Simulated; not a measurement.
## Run report: Mn$_{3}$Sn, single-point calculation (part 1 of 2)

- system: Mn$_{3}$Sn (P6₃/mmc, 8 atoms in the cell)
- method: DFT PBE, scalar-relativistic, plane waves, PAW, spin-polarised

The structure derives from an entry of the Crystallography Open Database. Figures and captions count atoms from 1; the log counts them from 0 in places.

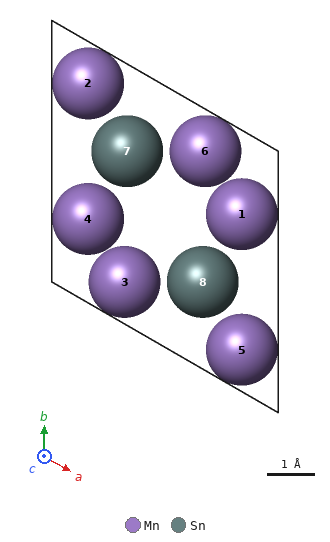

*The input geometry (spheres-only view of the cell of the calculation, along the c axis; atoms are numbered from 1 in the order of the input). An atom can appear more than once, as a periodic image.*

Input
```yaml
crystal:
  lattice:
    - [5.5797357801, 0.0, 0.0]
    - [-2.78986789, 4.832192932, 0.0]
    - [0.0, 0.0, 4.4679423858]
  atoms:
    - { symbol: Mn, position: [0.8394106504, 0.6788213009, 0.25], spin: 3.24 }
    - { symbol: Mn, position: [0.1605893496, 0.8394106504, 0.75], spin: 3.24 }
    - { symbol: Mn, position: [0.3211786991, 0.1605893496, 0.25], spin: 3.24 }
    - { symbol: Mn, position: [0.1605893496, 0.3211786991, 0.75], spin: 3.24 }
    - { symbol: Mn, position: [0.8394106504, 0.1605893496, 0.25], spin: 3.24 }
    - { symbol: Mn, position: [0.6788213009, 0.8394106504, 0.75], spin: 3.24 }
    - { symbol: Sn, position: [0.3333333333, 0.6666666667, 0.25], spin: -0.14 }
    - { symbol: Sn, position: [0.6666666667, 0.3333333333, 0.75], spin: -0.14 }
basis:
  ecutwfc: 420
kpoints:
  mp_grid: { grid: [6, 6, 8] }
hamiltonian:
  xc: pbe
scf:
  occupations: { method: gaussian, width: 0.15 }
output:
  forces: true
  stress: true
  eigenvalues: true
  populations: true
  write_density: true
  write_potential: true
  elf: true
  volumetric_format: npy
magnetization:
  spin_polarized: true
```

Launched with:
```bash
dft run input.yaml --threads 2 --pin off --max-ram 5120MiB --backend cpu --events-out ev --progress --plain --runs-dir out
```

Output
```
Engine: dft, aarch64-unknown-linux-gnu
Pseudopotentials: kind: paw
Pseudopotential: Mn, paw, valence charge 15, recommended cutoff 420 eV (normal), Mn.paw
Pseudopotential: Sn, paw, valence charge 14, recommended cutoff 420 eV (normal), Sn.paw
Functional definition: PBE
  parameter kappa = 0.804
  parameter beta = 0.06672455060314922
  exchange = pbe_x(kappa = kappa, mu = beta*pi^2/3)
  correlation = pbe_c(beta = beta)
Crystal: 8 atoms, lattice volume = 120.466 Å³
Basis set: ecut = 420 eV, 2343 PW (Γ), exchange–correlation on 80×80×60 points (8 copies of the dense FFT grid, shifted against one another)
Bands: 83, of which v1, the nominal top of the filled ones, is band 59 counted from 1 (58 counted from 0)
Symmetry: 24 space group operations
Space group: P63/mmc (ITA 194), of the structure as read, at distance tolerance 4.9e-5 Å
Magnetic group: BNS 194.263 (UNI 1493), of the structure as read, at distance tolerance 4.9e-5 Å
k-points: 35 of 288
Non-local potential: Mn, projectors of the file, l = 0: 3, l = 1: 2, l = 2: 3, l = 3: 1
Non-local potential: Sn, projectors of the file, l = 0: 2, l = 1: 2, l = 2: 2, l = 3: 2
PAW form: soft (Blöchl's): semilocal exchange-correlation on the pseudo side does not see the compensation charge
PAW one-centre angular grid: Mn, 590 points (default); XC on 64 Gauss nodes
PAW one-centre angular grid: Sn, 590 points (default); XC on 64 Gauss nodes
Initial density: superposition of atomic densities (chi_scale 0.1, normalization cell)
Starting moments: Σ|m| = 19.72 μB on 8 of 8 sites
Initial wavefunctions: pseudopotential atomic-orbital guess
Functional: x = pbe(κ = 0.804, μ = 0.2195149727645171), c = pbe(β = 0.06672455060314922)
SCF iter   1: F=—  HF=-35437.484083 eV  |F-HF|=—  |Δ(HF+E_count)|=         —  Δρ=8.59e-2 (↑8.59e-2 ↓5.00e-2)  dr2=3.97e0  dr2_m=4.66e0  M=13.430 μB ∫|m|=13.998 μB  β_m=0.30  ethr=3.10e-3  ⟨swp⟩=5.7  Hψ=20473  notcnv=0  defer=83
Mixer restart at iter 1: flushing history
preconditioner: auto → Kerker (q_TF=auto, 2.719 Å⁻¹)  [metal: Δε(μ)=0.005 eV  Ē_g=11.542 eV  σ=0.150 eV  W_gap=0.02  n_scr=44 (ndim 8)  ℏωp=28.3 eV  f_vac=0.000  D(μ)=10.92/eV (n_scr^D=136)]
spin=Collinear: Kerker preconditioning applied to the charge; magnetization (m = ρ↑ − ρ↓) channel mixes plain (no charge-response kernel on spin).
SCF iter   2: F=—  HF=-35436.325100 eV  |F-HF|=—  |Δ(HF+E_count)|=    1.16e0  Δρ=1.67e-2 (↑1.42e-2 ↓1.67e-2)  dr2=1.68e0  dr2_m=1.00e-1  M=16.326 μB ∫|m|=16.996 μB  β_m=0.31  ethr=3.10e-3  ⟨swp⟩=2.0  Hψ=7612  notcnv=0  defer=655
SCF iter   3: F=—  HF=-35437.801844 eV  |F-HF|=—  |Δ(HF+E_count)|=    1.48e0  Δρ=2.04e-2 (↑2.04e-2 ↓1.19e-2)  dr2=1.37e0  dr2_m=1.57e-1  M=17.080 μB ∫|m|=17.810 μB  β_m=0.58  ethr=1.43e-3  ⟨swp⟩=2.0  Hψ=6676  notcnv=0  defer=656
SCF iter   4: F=—  HF=-35439.861141 eV  |F-HF|=—  |Δ(HF+E_count)|=    2.06e0  Δρ=1.10e-2 (↑1.10e-2 ↓3.74e-3)  dr2=3.59e-1  dr2_m=3.65e-2  M=17.553 μB ∫|m|=18.426 μB  β_m=0.75  ethr=1.16e-3  ⟨swp⟩=2.7  Hψ=8742  notcnv=0  defer=636
SCF iter   5: F=—  HF=-35439.792307 eV  |F-HF|=—  |Δ(HF+E_count)|=   6.88e-2  Δρ=1.42e-2 (↑1.42e-2 ↓2.77e-3)  dr2=1.24e-1  dr2_m=6.91e-2  M=17.196 μB ∫|m|=18.099 μB  β_m=0.81  ethr=3.05e-4  ⟨swp⟩=2.2  Hψ=9213  notcnv=0  defer=606
SCF iter   6: F=—  HF=-35439.836562 eV  |F-HF|=—  |Δ(HF+E_count)|=   4.43e-2  Δρ=7.30e-3 (↑7.30e-3 ↓1.25e-3)  dr2=4.06e-2  dr2_m=1.75e-2  M=17.364 μB ∫|m|=18.260 μB  β_m=0.90  ethr=1.05e-4  ⟨swp⟩=2.0  Hψ=7999  notcnv=0  defer=615
SCF iter   7: F=—  HF=-35439.841744 eV  |F-HF|=—  |Δ(HF+E_count)|=   5.18e-3  Δρ=2.36e-3 (↑2.36e-3 ↓3.67e-4)  dr2=5.14e-3  dr2_m=1.64e-3  M=17.484 μB ∫|m|=18.379 μB  β_m=0.95  ethr=3.44e-5  ⟨swp⟩=2.0  Hψ=7216  notcnv=0  defer=616
SCF iter   8: F=—  HF=-35439.841410 eV  |F-HF|=—  |Δ(HF+E_count)|=   3.34e-4  Δρ=1.49e-4 (↑1.49e-4 ↓1.09e-4)  dr2=7.20e-5  dr2_m=2.40e-6  M=17.548 μB ∫|m|=18.444 μB  β_m=0.98  ethr=4.36e-6  ⟨swp⟩=2.0  Hψ=7180  notcnv=0  defer=616
SCF iter   9: F=—  HF=-35439.841426 eV  |F-HF|=—  |Δ(HF+E_count)|=   1.58e-5  Δρ=9.02e-5 (↑9.02e-5 ↓7.40e-5)  dr2=9.63e-7  dr2_m=7.18e-6  M=17.556 μB ∫|m|=18.453 μB  β_m=0.96  ethr=6.10e-8  ⟨swp⟩=2.5  Hψ=9078  notcnv=0  defer=616
SCF iter  10: F=—  HF=-35439.841425 eV  |F-HF|=—  |Δ(HF+E_count)|=   5.64e-7  Δρ=4.30e-5 (↑1.81e-5 ↓4.30e-5)  dr2=1.05e-6  dr2_m=9.10e-7  M=17.556 μB ∫|m|=18.453 μB  β_m=0.98  ethr=8.16e-10  ⟨swp⟩=2.0  Hψ=10050  notcnv=0  defer=616
SCF iter  11: F=—  HF=-35439.841426 eV  |F-HF|=—  |Δ(HF+E_count)|=   1.12e-7  Δρ=3.65e-5 (↑3.65e-5 ↓8.59e-6)  dr2=8.60e-7  dr2_m=5.10e-7  M=17.559 μB ∫|m|=18.456 μB  β_m=0.99  ethr=8.16e-10  ⟨swp⟩=2.1  Hψ=9457  notcnv=0  defer=616
SCF iter  12: F=—  HF=-35439.841425 eV  |F-HF|=—  |Δ(HF+E_count)|=   2.57e-7  Δρ=2.14e-6 (↑1.47e-6 ↓2.14e-6)  dr2=8.05e-9  dr2_m=2.34e-9  M=17.559 μB ∫|m|=18.455 μB  β_m=1.00  ethr=7.29e-10  ⟨swp⟩=2.1  Hψ=7574  notcnv=0  defer=616
SCF iter  13: F=-35439.841425 eV  HF=-35439.841425 eV  |F-HF|=9.27e-9  |Δ(HF+E_count)|=   4.69e-9  Δρ=2.27e-6 (↑2.27e-6 ↓8.37e-7)  dr2=1.07e-8  dr2_m=6.69e-10  M=17.559 μB ∫|m|=18.456 μB  ethr=6.82e-12  ⟨swp⟩=11.8  Hψ=40368  notcnv=0
SCF 1 converged in 13 iterations: F = -35439.841425 eV  dr2 = 1.07e-8
  greatest PAW one-centre occupation: 1.001 electrons in one spin orbital (limit 2), on the Mn atom at site 3 (counted from 0), in its partial waves of l = 1
Initial density: read from a saved state, or passed on in memory by an earlier SCF of this step, an earlier step, the calling program or the single point that the run made first
Starting moments: Σ|m| = 19.72 μB on 8 of 8 sites; this step starts from the density that it was given
Initial wavefunctions: those read from a saved state, or passed on in memory by an earlier step or the calling program
iter 1 solved again at ethr=9.10e-12 eV; its pass at ethr=8.47e-7 eV (dr2=1.07e-8 eV) is discarded
SCF iter   1: F=—  HF=-35439.841425 eV  |F-HF|=—  |Δ(HF+E_count)|=         —  Δρ=2.27e-6 (↑2.27e-6 ↓8.37e-7)  dr2=1.07e-8  dr2_m=6.69e-10  M=17.559 μB ∫|m|=18.456 μB  ethr=9.10e-12  ⟨swp⟩=1.0  Hψ=23547  notcnv=0
preconditioner: auto → Kerker (q_TF=auto, 2.719 Å⁻¹)  [metal: Δε(μ)=0.005 eV  Ē_g=12.044 eV  σ=0.150 eV  W_gap=0.02  n_scr=44 (ndim 8)  ℏωp=28.3 eV  f_vac=0.000  D(μ)=8.86/eV (n_scr^D=94)]
spin=Collinear: Kerker preconditioning applied to the charge; magnetization (m = ρ↑ − ρ↓) channel mixes plain (no charge-response kernel on spin).
SCF iter   2: F=—  HF=-35440.489282 eV  |F-HF|=—  |Δ(HF+E_count)|=   6.48e-1  Δρ=5.35e-2 (↑5.35e-2 ↓1.47e-2)  dr2=4.23e0  dr2_m=4.76e-1  M=13.521 μB ∫|m|=14.302 μB  ethr=8.47e-7  ⟨swp⟩=1.5  Hψ=29947  notcnv=0
SCF iter   3: F=—  HF=-35439.840418 eV  |F-HF|=—  |Δ(HF+E_count)|=   6.49e-1  Δρ=2.28e-3 (↑1.24e-3 ↓2.28e-3)  dr2=3.80e-3  dr2_m=2.22e-3  M=17.296 μB ∫|m|=18.174 μB  ethr=3.62e-6  ⟨swp⟩=1.1  Hψ=16961  notcnv=0
SCF iter   4: F=—  HF=-35439.841426 eV  |F-HF|=—  |Δ(HF+E_count)|=   1.01e-3  Δρ=4.92e-5 (↑4.92e-5 ↓2.60e-5)  dr2=4.23e-6  dr2_m=5.74e-7  M=17.556 μB ∫|m|=18.453 μB  ethr=8.47e-7  ⟨swp⟩=1.0  Hψ=12965  notcnv=0
an SCF towards the filling of the open d shells in which the orbitals that avoid the neighbouring atoms hold both spins ahead of the others, with the run's symmetry operations kept, reached no lower state that the run goes on to. This is no proof of a minimum
WARN: an SCF from ferrimagnetic starting moments (3.24, -3.24, 3.24, 3.24, -3.24, 3.24, -0.14, -0.14 Bohr magnetons, atom by atom) was not made, by what the run has read of turns of its moments that order reads lower: the deck asks for what bars it, or types moments that do (magnetization.spin_polarized, in the input reference, names some of the keys), or the run goes by scf.lower_state_search: light, the default, which as a rule tries one only behind a close that has lost an order of both signs, or on which an open d or half-filled 4f shell of a PAW file has lost a moment that was set nearer to Hund's than to what is left; or, under a Hubbard U, one that names an f shell that the input leaves bare beside given moments, or a larger moment for a shell of low spin that is given one. standard, with a start from the atoms, tries one behind each close (in a relaxation, ahead of its steps or at their end). To set out from that order, type those moments (crystal.atoms[].spin; where shells were raised to Hund's moment, beside crystal.symmetry.detect: false) under scf.lower_state_search: light. The bands of the close that named these starting moments, or of the one ahead of a search that led to it (under cold or Methfessel-Paxton smearing those of the Gaussian ahead of it) read a cost of -1312.69 meV for the turn to them, carried on from a small turn (-1312.69 by the pairs of d shells alone)
SCF converged after 13 iterations
Magnetization: 17.5587 μB (67.7793 up, 50.2207 down)
Absolute magnetization: 18.4634 μB (∫|ρ↑−ρ↓|, with the PAW one-centre terms)
Spin contamination: 0.3320 ħ² per cell (⟨S²⟩ above its minimum at these occupations)
Per-site moments (μB) at R_I (Å): [(2.90900107370444, 1.108857097857405), (2.9090010737044403, 1.1088570978574046), (2.9090010737044367, 1.108857097857405), (2.90900107370444, 1.1088570978574046), (2.909001073704439, 1.108857097857405), (2.9090010737044363, 1.1088570978574048), (-0.12276260975417405, 1.1504046728861228), (-0.12276260975417355, 1.1504046728861226)]
Free energy (F): -35439.841425 eV
Harris-Foulkes:  -35439.841425 eV  (|F-HF|=9.27e-9)
Internal energy: -35439.741748 eV  (E = F + TS)
E sigma→0 (E₀):  -35439.791587 eV
Entropy (-TS):   -0.099677 eV (-12.460 meV/atom)
Fermi energy:    15.920512 eV
--- Per-component energies (eV) ---
  E_band       = -1332.040472
  E_kinetic    = 2206.707836
  E_local      = -12423.105490  (includes V_loc(G=0)·N_el)
  E_nonlocal   = 1411.011397
  E_hartree    = 5539.173768
  E_xc         = -1443.810924
  E_vxc        = -1061.644990  (∫ρ·V_xc dr)
  E_paw        = -16098.338812  (= ΣΔE_a)
  E_vpaw       = -2543.369774  (= ΣTr[D̂ρ^β])
  E_aug_tail   = -0.000059  (compensation charges beyond the density's cutoff)
  E_ewald      = -14631.379464
  E_smearing   = -0.099677  (= −TS)
  E_closure    = -0.000000  (closes the sum)
  Σ components = -35439.841425   (vs F -35439.841425, Δ=0.00e0)
```

The PBE single point behind this (8 atoms in its input) took 3.2 min on 2 threads of Arm Neoverse V1, with a peak memory of 2.2 GiB. The host was shared with other jobs. The program was a development build.
